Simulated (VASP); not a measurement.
# Magnetic order in a calculation of HoSb

HoSb in the cubic space group Fm3̄m. Collinear spins, PBE+U in VASP. Arrows show the moments; their direction in space is only a way to draw them. Other atoms are drawn small. Thin lines mark a cell that repeats in the calculation.

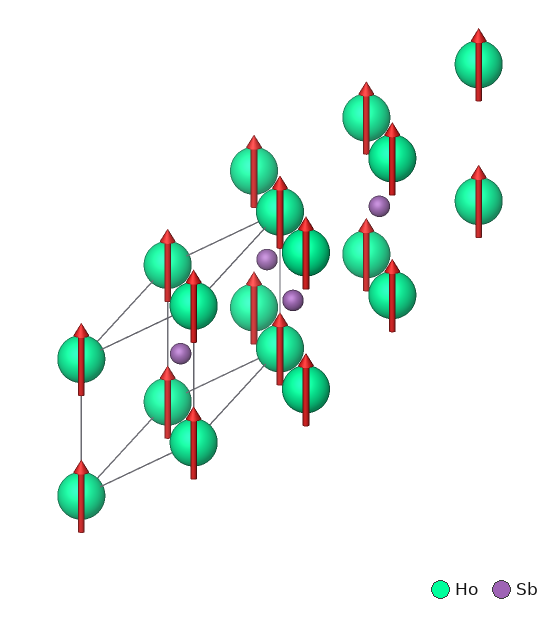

The Ho atoms carry 3.83 μB each, as VASP attributes them to the atoms. The cell that ran holds one such atom, so the moments of all Ho atoms are parallel by construction. One run doesn't tell whether another order has a lower energy.

The run (VASP, SCF, PBE+U, spin-polarised, HoSb, 2 atoms, k-mesh 10×10×10, cutoff 420 eV) took 50 s on 4 MPI ranks of AMD EPYC 9R45 (Zen 5), shared host.
